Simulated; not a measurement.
# The antisite Se_Cd in CdSe (P6_3mc) at charge +1

Aim: the structure, spin and electronic states of Se_Cd in CdSe (P6_3mc) with charge +1. The model is a cell of 72 host atoms with 1 Cd taken out and 1 Se put in.

Method: plane-wave PAW DFT, r2SCAN; relaxation and single points of a defect supercell at fixed charge in a uniform background.

## Step 1: Set-up

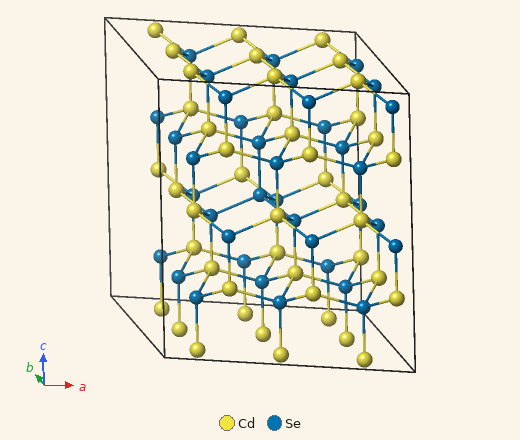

The cell as given, slightly off an axis (cadmium yellow, selenium blue). Some periodic images of atoms are drawn too.

The cell holds 72 atoms: 35 Cd and 37 Se. Cell: a = 13.023 Å, b = 13.023 Å, c = 14.159 Å, α = 90.0°, β = 90.0°, γ = 120.0°. It derives from CdSe (space group P6_3mc). Nearest the centre at fractional (0.444, 0.556, 0.500): Se37 at 0.00 Å, Se12 at 2.66 Å, Se44 at 2.66 Å, Se36 at 2.66 Å, Se39 at 2.66 Å, Cd14 at 4.34 Å, Cd46 at 4.34 Å, Cd10 at 4.34 Å. The cell carries charge +1.

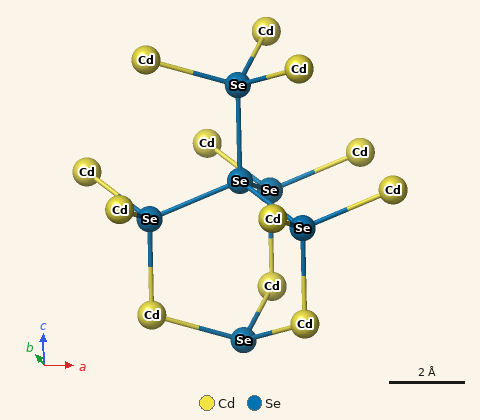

The atoms within 5 Å of the centre.

Structure file:

```xyz
72
Lattice="13.0227 0.0000 0.0000 -6.5113 11.2780 0.0000 0.0000 0.0000 14.1593" Properties=species:S:1:pos:R:3 pbc="T T T"
Cd    0.0000    2.5062    0.0004
Cd    2.1704    1.2531    3.5402
Se    0.0000    2.5062    2.6615
Se    2.1704    1.2531    6.2014
Cd    0.0000    2.5062    7.0801
Cd    2.1704    1.2531   10.6199
Se    0.0000    2.5062    9.7412
Se    2.1704    1.2531   13.2810
Cd   -2.1704    6.2655    0.0004
Cd    0.0000    5.0124    3.5402
Se   -2.1704    6.2655    2.6615
Se    0.0000    5.0124    6.2014
Cd   -2.1704    6.2655    7.0801
Cd    0.0000    5.0124   10.6199
Se   -2.1704    6.2655    9.7412
Se    0.0000    5.0124   13.2810
Cd   -4.3409   10.0249    0.0004
Cd   -2.1704    8.7718    3.5402
Se   -4.3409   10.0249    2.6615
Se   -2.1704    8.7718    6.2014
Cd   -4.3409   10.0249    7.0801
Cd   -2.1704    8.7718   10.6199
Se   -4.3409   10.0249    9.7412
Se   -2.1704    8.7718   13.2810
Cd    4.3409    2.5062    0.0004
Cd    6.5113    1.2531    3.5402
Se    4.3409    2.5062    2.6615
Se    6.5113    1.2531    6.2014
Cd    4.3409    2.5062    7.0801
Cd    6.5113    1.2531   10.6199
Se    4.3409    2.5062    9.7412
Se    6.5113    1.2531   13.2810
Cd    2.1704    6.2655    0.0004
Cd    4.3409    5.0124    3.5402
Se    2.1704    6.2655    2.6615
Se    4.3409    5.0124    6.2014
Se    2.1704    6.2655    7.0801
Cd    4.3409    5.0124   10.6199
Se    2.1704    6.2655    9.7412
Se    4.3409    5.0124   13.2810
Cd    0.0000   10.0249    0.0004
Cd    2.1704    8.7718    3.5402
Se    0.0000   10.0249    2.6615
Se    2.1704    8.7718    6.2014
Cd    0.0000   10.0249    7.0801
Cd    2.1704    8.7718   10.6199
Se    0.0000   10.0249    9.7412
Se    2.1704    8.7718   13.2810
Cd    8.6818    2.5062    0.0004
Cd   10.8522    1.2531    3.5402
Se    8.6818    2.5062    2.6615
Se   10.8522    1.2531    6.2014
Cd    8.6818    2.5062    7.0801
Cd   10.8522    1.2531   10.6199
Se    8.6818    2.5062    9.7412
Se   10.8522    1.2531   13.2810
Cd    6.5113    6.2655    0.0004
Cd    8.6818    5.0124    3.5402
Se    6.5113    6.2655    2.6615
Se    8.6818    5.0124    6.2014
Cd    6.5113    6.2655    7.0801
Cd    8.6818    5.0124   10.6199
Se    6.5113    6.2655    9.7412
Se    8.6818    5.0124   13.2810
Cd    4.3409   10.0249    0.0004
Cd    6.5113    8.7718    3.5402
Se    4.3409   10.0249    2.6615
Se    6.5113    8.7718    6.2014
Cd    4.3409   10.0249    7.0801
Cd    6.5113    8.7718   10.6199
Se    4.3409   10.0249    9.7412
Se    6.5113    8.7718   13.2810
```

Known beforehand: the electronic dielectric constant, (8.02, 8.02, 8.09), and the static one, (11.43, 11.43, 12.09), computed on the host (DFPT, PBEsol, on the r2SCAN cell), and a cell off the functional's own equilibrium shifts the ionic part.

The cell's shortest repeat is 13.0 Å.

The total moment is held at 1 μB.

## Step 2: Relaxing the atoms, r2SCAN

Each atom starts 0.05 Å or so off its site in a random direction: a symmetric start keeps its symmetry, and would miss off-centre moves and Jahn–Teller distortions. Forces are taken at one point at (¼, ¼, ¼). The cell holds 1 electron fewer than the neutral one, with a uniform background that keeps it neutral on the whole. The electron count is odd, so at least one spin is unpaired; this run locks the moment at 1 μB.

The input, qp1_M1.relax/input.yaml:

```yaml
crystal:
  lattice:
    - [4.34089839, 0.0, 0.0]
    - [-2.17044919, 3.75932828, 0.0]
    - [0.0, 0.0, 7.07966347]
  atoms:
    - { symbol: Cd, position: [0.33333333, 0.66666667, 5.722e-05] }
    - { symbol: Cd, position: [0.66666667, 0.33333333, 0.50005722] }
    - { symbol: Se, position: [0.33333333, 0.66666667, 0.37594278] }
    - { symbol: Se, position: [0.66666667, 0.33333333, 0.87594278] }
  supercell: [3, 3, 2]
  defects: [{ substitution: { at: 36, symbol: Se } }]
total_charge: 1
basis:
  ecutwfc: 500
  xc_grid: 2
hamiltonian:
  xc: r2scan
  pseudopotentials: { kind: paw, paw: { folder: soft_1 } }
kpoints:
  mp_grid: { grid: [1, 1, 1], shift: [0.25, 0.25, 0.25] }
magnetization:
  spin_polarized: true
  initial_magnetization: 1
  spin_locking: { lock_magnetization: hard }
scf:
  occupations: { method: fixed }
  max_iter: 100
output:
  forces: true
  charged_corrections:
    epsilon: [8.02, 8.02, 8.09]
    static_epsilon: [11.43, 11.43, 12.09]
relax:
  f_tol: 0.02
  max_steps: 80
  random_displacement: { amplitude: 0.05, seed: 1967 }
checkpoint:
  write: "../qp1_M1.relax.run"
  compress: false
  write_wavefunctions: true
  write_every: 100000
```

Launch:

```sh
dft run input.yaml --threads 32 --pin off --max-ram 56524MiB --backend cuda --events-out ev --progress --plain --runs-dir out --max-vram 78GiB
```

The program printed:

```text
[... repeated set-up lines and file paths are left out, and long positions are rounded to six places ...]
Warning: This run holds its total moment fixed (magnetization.spin_locking.lock_magnetization: hard) and mixes its density by anderson or broyden (scf.mixing.algorithm, typed or taken by auto). Slabs  [...]
Engine: dft, aarch64-unknown-linux-gnu
[...]
Pseudopotential: Cd, paw, valence charge 20, recommended cutoff 500 eV (meta_gga), soft_1/Cd.paw
Pseudopotential: Se, paw, valence charge 16, recommended cutoff 500 eV (meta_gga), soft_1/Se.paw
Functional definition: r2SCAN
[...]
Crystal: 72 atoms, lattice volume = 2079.577 Å³
Basis set: ecut = 500 eV, 52785 PW (Γ), exchange–correlation on 192×192×216 points (8 copies of the dense FFT grid, shifted against one another)
Bands: 776, of which v1, the nominal top of the filled ones, is band 646 counted from 1 (645 counted from 0)
[...]
k-points: 1
[...]
SCF 6 converged in 9 iterations: F = -492139.503167 eV  dr2 = 4.44e-7
[...]
relax step   7: F+E_penalty+E_count = -492139.50417174 eV  Δ(F+E_penalty+E_count) = -1.005e-3 eV  max|allowed force component| = 4.422e-2 eV/Å  Δτ_max = 0.0332 Å  (10 SCF iters, dr2 threshold 4.99e-7  [...]
[... the SCF cycles and remarks between the steps are left out from here to the last step ...]
relax step  10: F+E_penalty+E_count = -492139.52385816 eV  Δ(F+E_penalty+E_count) = -1.458e-2 eV  max|allowed force component| = 6.616e-2 eV/Å  Δτ_max = 0.0950 Å  (13 SCF iters, accepted)
[...]
SCF 12 converged in 10 iterations: F = -492139.517857 eV  dr2 = 2.17e-6
[...]
relax step  13: F+E_penalty+E_count = -492139.53773099 eV  Δ(F+E_penalty+E_count) = -5.560e-3 eV  max|allowed force component| = 4.491e-2 eV/Å  Δτ_max = 0.0750 Å  (13 SCF iters, accepted)
[...]
SCF 15 converged in 12 iterations: F = -492139.540499 eV  dr2 = 4.68e-8
[...]
SCF converged after 2 iterations
[...]
```

The job ended after 51 s (1 × NVIDIA GB200 with 32 threads of Arm Neoverse V2, shared host; peak memory 6.5 GiB).

Step by step:

| step | energy less that of the first step (eV) | largest force component (eV/Å) |
| --- | --- | --- |
| 1 | 0.0000 | 0.9181 |
| 2 | -0.9623 | 0.4185 |
| 3 | -1.1058 | 0.1764 |
| 4 | -1.1490 | 0.0856 |
| 5 | -1.1583 | 0.1086 |
| 6 | -1.1654 | 0.0493 |
| 7 | -1.1664 | 0.0442 |
| 8 | -1.1715 | 0.1145 |
| 9 | -1.1710 | 0.2108 |
| 10 | -1.1861 | 0.0662 |
| 11 | -1.1944 | 0.1060 |
| 12 | -1.1801 | 0.2257 |
| 13 | -1.1999 | 0.0449 |
| 14 | -1.1920 | 0.0852 |
| 15 | -1.2027 | 0.0138 |

Relaxation steps 9, 12, 14 were tried and not accepted.

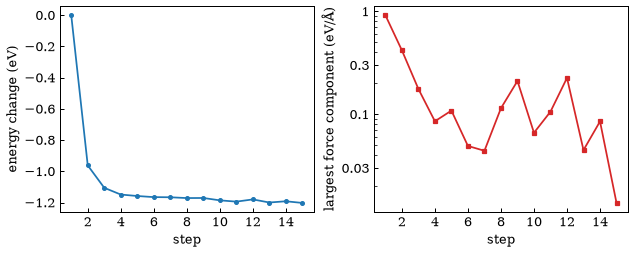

Energy and largest force along the relaxation.

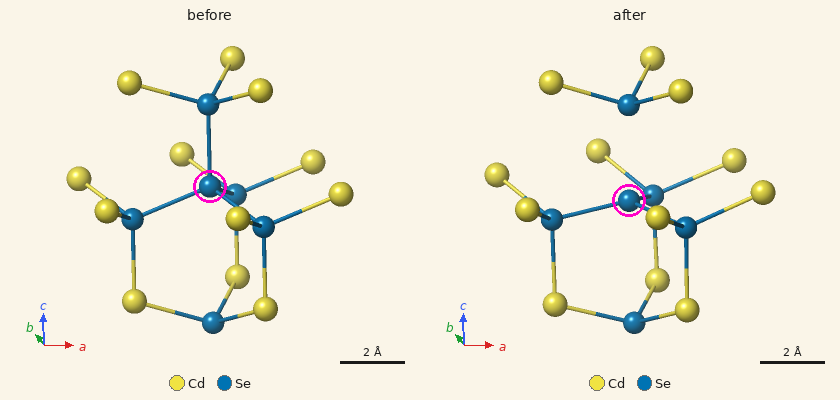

Before and after: the atoms that start within 5 Å of the centre. Se37, which moves most, is ringed if it is among them.

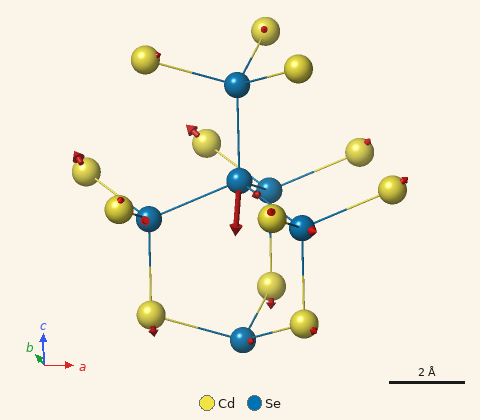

Displacements in the relaxation from the typed sites near the centre, exaggerated, the mean shift taken out; the longest in the cell stands for 0.48 Å.

The atoms that moved most (Å, from the sites as typed, ahead of the random displacement, the mean shift of all atoms taken out):

| atom | dx | dy | dz | length |
| --- | --- | --- | --- | --- |
| Se37 | -0.056 | 0.030 | -0.471 | 0.475 |
| Cd13 | -0.105 | 0.099 | 0.097 | 0.173 |
| Cd45 | -0.137 | 0.036 | 0.096 | 0.171 |
| Cd42 | 0.000 | -0.017 | -0.111 | 0.112 |
| Se36 | 0.096 | -0.053 | -0.003 | 0.110 |
| Cd10 | 0.012 | 0.005 | -0.107 | 0.108 |
| Se12 | -0.053 | 0.075 | -0.034 | 0.098 |
| Se44 | -0.088 | 0.002 | -0.034 | 0.095 |

The largest force component ends at 0.0138 eV/Å, within the tolerance of 0.02 eV/Å. The energy fell by 1.20 eV, counted from the randomly displaced start.

Neighbours of Se37 at the end:

| atom | distance (Å) |
| --- | --- |
| Se44 | 2.517 |
| Se12 | 2.521 |
| Se36 | 2.711 |
| Se39 | 3.121 |
| Se35 | 3.944 |
| Cd10 | 4.018 |
| Cd42 | 4.020 |
| Cd34 | 4.069 |

## Step 3: Levels and charges at this geometry

The relaxed structure is kept and the sampling changed to a 2×2×2 shifted mesh. This run also reports how far each state near the gap is spread, and the spin density at the nuclei.

The sampling is now a 2×2×2 shifted mesh.

The input, qp1_M1.point/input.yaml:

```yaml
crystal:
  checkpoint: "../qp1_M1.relax.run"
  host: checkpoint
total_charge: 1
basis:
  ecutwfc: 500
  xc_grid: 2
hamiltonian:
  xc: r2scan
  pseudopotentials: { kind: paw, paw: { folder: soft_1 } }
kpoints:
  mp_grid: { grid: [2, 2, 2], shift: [0.5, 0.5, 0.5] }
magnetization:
  spin_polarized: true
  initial_magnetization: 1
  spin_locking: { lock_magnetization: hard }
scf:
  occupations: { method: fermi_dirac, width: 0.01 }
  max_iter: 100
output:
  forces: true
  eigenvalues: true
  charged_corrections:
    epsilon: [8.02, 8.02, 8.09]
    static_epsilon: [11.43, 11.43, 12.09]
    defect_position: [0.444444, 0.555556, 0.500029]
  eigenstates: { localisation: true }
  populations: true
  efg: {}
  band_densities: [{ bands: [v1, v1] }, { bands: [c1, c1] }]
  write_density: true
  write_potential: true
  volumetric_format: npy
checkpoint:
  read: "../qp1_M1.relax.run"
  write: "../qp1_M1.point.run"
  compress: false
  write_wavefunctions: false
  write_every: 100000
```

The program printed:

```text
[...]
crystal.checkpoint: the structure is that of <dir>, a `relax` run, at its step 15: its result, under r2scan at a charge of 1 e; 72 atoms read, 0 with a starting moment; crystal.structure_sha256 for th [...]
Cd: output.efg is read without spin–orbit coupling, which moves field gradients at and beside such atoms by some per cent and up to a factor of two; PAW files take it under magnetization.noncollinear  [...]
[...]
Crystal: 72 atoms, lattice volume = 2079.577 Å³
Basis set: ecut = 500 eV, 52785 PW (Γ), exchange–correlation on 192×192×216 points (8 copies of the dense FFT grid, shifted against one another)
[...]
k-points: 4 of 8 (time reversal used)
[...]
SCF iter   1: F=—  HF=-492138.615794 eV  |F-HF|=—  |Δ(HF+E_count)|=         —  Δρ=3.93e-4 (↑3.93e-4 ↓3.89e-4)  dr2=1.69e-2  dr2_τ=5.42e-5  dr2_m=6.00e-5  M=1.000 μB ∫|m|=1.154 μB  β_m=1.20  ethr=1.36e [...]
[...]
SCF 1 converged in 10 iterations: F = -492138.635651 eV  dr2 = 8.96e-8
[...]
SCF converged after 10 iterations
[...]
--- Löwdin populations: 72 sites ---
[...]
spilling = 0.004794 (of n_electrons = 1291.000000)
--- Band densities, each state counted as filled ---
[...]
```

The job ended after 27 s (1 × NVIDIA GB200 with 32 threads; peak memory 8.6 GiB; 6.8 min of CPU time).

Under r2SCAN at a 2×2×2 shifted mesh the largest force component on this structure is 0.07 eV/Å.

States next to the filling edge at the first k-point, on the run's own zero (eigenstates.tsv). The participation number counts the atoms that a state is spread over, of 72; bands count from 0.

| spin | band | energy (eV) | occupation | participation | largest share on | share |
| --- | --- | --- | --- | --- | --- | --- |
| down | 639 | 6.163 | 1.00 | 44.9 | Se48 | 0.04 |
| down | 640 | 6.177 | 1.00 | 44.9 | Se64 | 0.05 |
| down | 641 | 6.194 | 1.00 | 46.1 | Se40 | 0.04 |
| down | 642 | 6.291 | 1.00 | 17.5 | Se36 | 0.15 |
| down | 643 | 6.341 | 1.00 | 40.9 | Se39 | 0.07 |
| down | 644 | 6.384 | 1.00 | 42.2 | Se56 | 0.04 |
| down | 645 | 7.350 | 0.00 | 4.6 | Se37 | 0.36 |
| down | 646 | 8.247 | 0.00 | 5.6 | Se37 | 0.36 |
| down | 647 | 8.531 | 0.00 | 5.2 | Se37 | 0.37 |
| down | 648 | 8.971 | 0.00 | 70.2 | Se12 | 0.02 |
| down | 649 | 9.506 | 0.00 | 61.0 | Cd29 | 0.03 |
| up | 640 | 6.162 | 1.00 | 44.3 | Se48 | 0.05 |
| up | 641 | 6.172 | 1.00 | 45.0 | Se32 | 0.04 |
| up | 642 | 6.191 | 1.00 | 46.2 | Se64 | 0.04 |
| up | 643 | 6.317 | 1.00 | 49.1 | Se55 | 0.03 |
| up | 644 | 6.378 | 1.00 | 42.1 | Se56 | 0.04 |
| up | 645 | 6.655 | 1.00 | 6.9 | Se37 | 0.29 |
| up | 646 | 8.126 | 0.00 | 5.5 | Se37 | 0.35 |
| up | 647 | 8.416 | 0.00 | 5.2 | Se37 | 0.36 |
| up | 648 | 8.961 | 0.00 | 70.8 | Se12 | 0.02 |
| up | 649 | 9.500 | 0.00 | 60.6 | Cd29 | 0.03 |
| up | 650 | 9.527 | 0.00 | 59.0 | Cd14 | 0.03 |

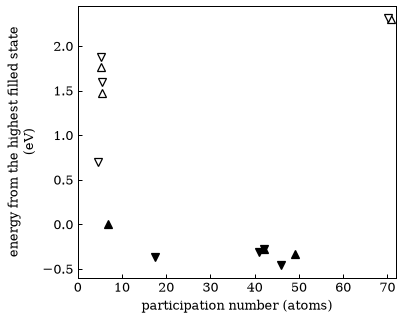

States next to the filling edge at the first k-point: energy against spread. Filled marks are occupied, open marks empty; triangles up and down are the spins.

Under r2SCAN at the first k-point of a 2×2×2 shifted mesh, the highest filled state is spin up, spread over 7 of 72 atoms, and the lowest empty one, 0.70 eV above it, is spin down, spread over 5 of 72 atoms.

The largest moments in the atoms' spheres: Se37 0.27, Se39 0.23, Se36 0.03, Se12 0.01, Se44 0.01, Se40 0.01 μB.

Contact couplings A = (2/3) μ0 ge μB gN μN ρs / (2S h), for each element's most abundant magnetic isotope:

| atom | isotope | distance from the centre (Å) | contact spin density (e/Å³) | A (MHz) |
| --- | --- | --- | --- | --- |
| Se39 | 77Se | 2.65 | 3.03 | 384.2 |
| Se36 | 77Se | 2.76 | 0.443 | 56.2 |
| Cd42 | 111Cd | 4.42 | 0.250 | -35.3 |
| Cd10 | 111Cd | 4.42 | 0.248 | -35.1 |
| Se12 | 77Se | 2.68 | 0.242 | 30.8 |
| Se44 | 77Se | 2.67 | 0.240 | 30.5 |
| Cd14 | 111Cd | 4.33 | -0.182 | 25.7 |
| Cd46 | 111Cd | 4.33 | -0.182 | 25.6 |
| Se37 | 77Se | 0.47 | 0.187 | 23.8 |
| Se40 | 77Se | 6.69 | 0.134 | 16.9 |

From the caveats of place-levels on the r2SCAN run of this state at a 2×2×2 shifted mesh, each cut to its opening words:

- charge +1 (1 μB): flagged: stability check not made

## Step 4: Summary of results

```json
{
  "charge": "+1",
  "total moment": "1.00 μB, locked in the input",
  "energy gained in the first finished relaxation of this state as set up": "1.20 eV, from the randomly displaced start",
  "largest displacement from the ideal sites": "0.48 Å",
  "neighbours of Se37": "Se 2.52, Se 2.52, Se 2.71, Se 3.12, Se 3.94, Cd 4.02, Cd 4.02, Cd 4.07 Å",
  "correction by place-levels, image charge and alignment (r2SCAN)": "0.09 eV",
  "move of Se37 off its site": "0.48 Å",
  "highest filled state at the first k-point": "spin up, spread over 7 of 72 atoms",
  "lowest empty state at the first k-point": "0.70 eV above it, spin down, spread over 5 of 72 atoms",
  "largest moment in an atom's sphere": "0.27 μB on Se37",
  "largest contact hyperfine coupling": "384 MHz (77Se, Se39)"
}
```

What this shows: At charge +1 the cell relaxes by 1.20 eV from its start (a figure that depends in part on that start) in its first finished relaxation; after the last one (r2SCAN) atoms stand up to 0.48 Å from the ideal sites; at the first k-point the highest filled state is spread over 7 of 72 atoms and the lowest empty one lies 0.70 eV above it. place-levels (r2SCAN) holds charge +1 at 1 μB, and puts (+2/+1) at -0.01 eV and (+1/0) at 0.22 eV above the valence top, with a gap of 1.10 eV. The energy fell by 1.203 eV from the randomly displaced start; against the sites as typed, Se37 ends farthest off, by 0.48 Å, once the mean shift is taken out. Against a neutral run at the same places, place-levels reads the difference in charge as narrow (1.73 Å where it is widest against the cell, wide from 2.45 Å); the carrier so read can be that of either run. Limits: r2SCAN makes the gap too small and tends to spread out bound carriers; spin–orbit coupling, which can matter with heavy atoms, is left out.

[Logs are printed without paths, hosts, clocks, repeated set-up lines and the standing remarks that a program may print on its own settings, such as how far it seeks lower states.]

[Hosts, paths, dates, database ids (printed as entryN), source tags and the programs' standing remarks are cut or masked in the printed files.]

[A defect's name tells the site on which it was built; relaxed atoms can leave that site.]

[For some hosts the program warned that the k-mesh of the response run may be too coarse for force constants and the static dielectric constant; such warnings are not shown here.]
